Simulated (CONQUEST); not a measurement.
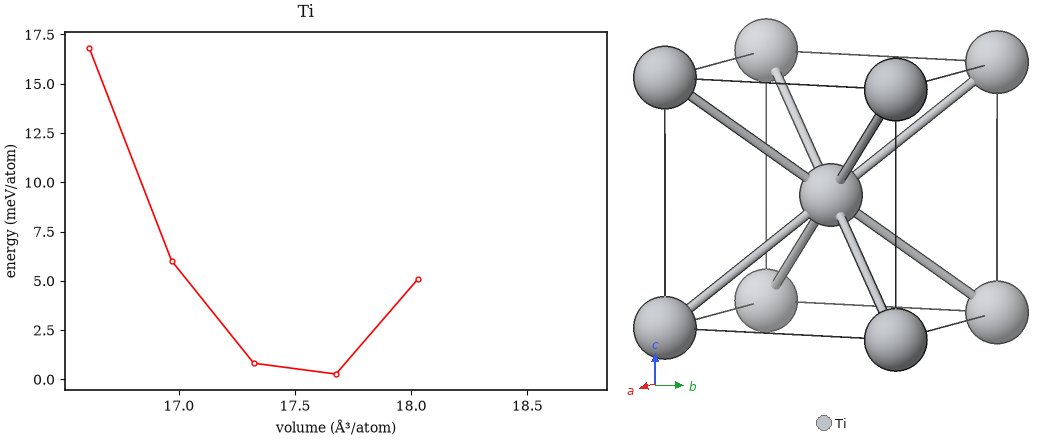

The plot gives the computed energy against volume for Ti, space group Im-3m (No. 229). The conventional cell is drawn beside the plot.

The given structure:
```xyz
2
Lattice="3.2820 0.0000 0.0000 0.0000 3.2820 0.0000 0.0000 0.0000 3.2820" Properties=species:S:1:pos:R:3 pbc="T T T"
Ti    0.0000    0.0000    0.0000
Ti    1.6410    1.6410    1.6410
```

Calculation (CONQUEST 1.3): DFT in numerical atomic orbitals with pseudopotentials, no spin polarisation; energies at scaled volumes of the given cell, shape and fractions fixed, counted from the fit's minimum, third-order Birch-Murnaghan fit. Level: PBE.

- k mesh: 7×7×7
- occupations: Fermi–Dirac
- smearing width: 0.05 eV
- potentials: PseudoDojo NC PBE
- program settings: basis DZP, grid points 36,36,36

The points at volume 18.38 Å³/atom and 18.74 Å³/atom are left out of the plot. What values does the calculation give there?

```json
{"volume (Å³/atom)": "18.38", "energy (meV/atom)": "13.46"}
{"volume (Å³/atom)": "18.74", "energy (meV/atom)": "26.14"}
```

Time and hardware: the PBE equation of state behind this took 7.6 min (wall time) on one thread of Intel Xeon Platinum 8375C (Ice Lake). The host was shared, so the time is rough.
